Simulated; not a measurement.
# Relaxation around Ta on the Al site in AlN

Ta on the Al site in AlN, a crystal with space group P6₃mc: charge state +2, in a supercell of 72 atoms. The atoms were relaxed with r²SCAN.

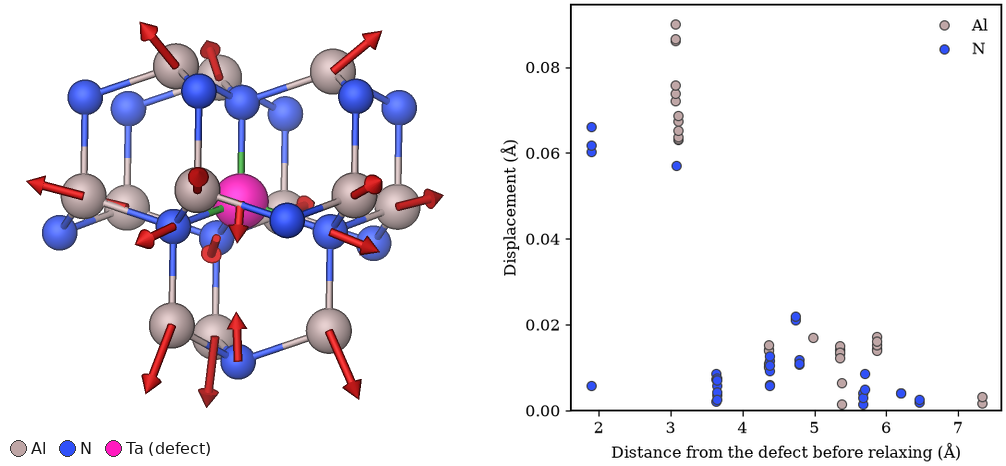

Left: the surroundings of the defect before relaxing, with arrows 17 times as long as the displacements. Right: how far each other atom moves.

The nearest neighbours of the Ta atom are four N. Their distance from it grows from 1.89 to 1.94 Å on average. The largest displacement of another atom is 0.09 Å; beyond 4.7 Å, half the shortest distance between a defect and its periodic image, no atom moves by more than 0.03 Å.

Measured cost: 1.7 min on 4 threads of Arm Neoverse V2, shared host (relaxation of atoms, r2SCAN, TaAl35N36, 72 atoms, charge +2, k-mesh 1×1×1, cutoff 500 eV).
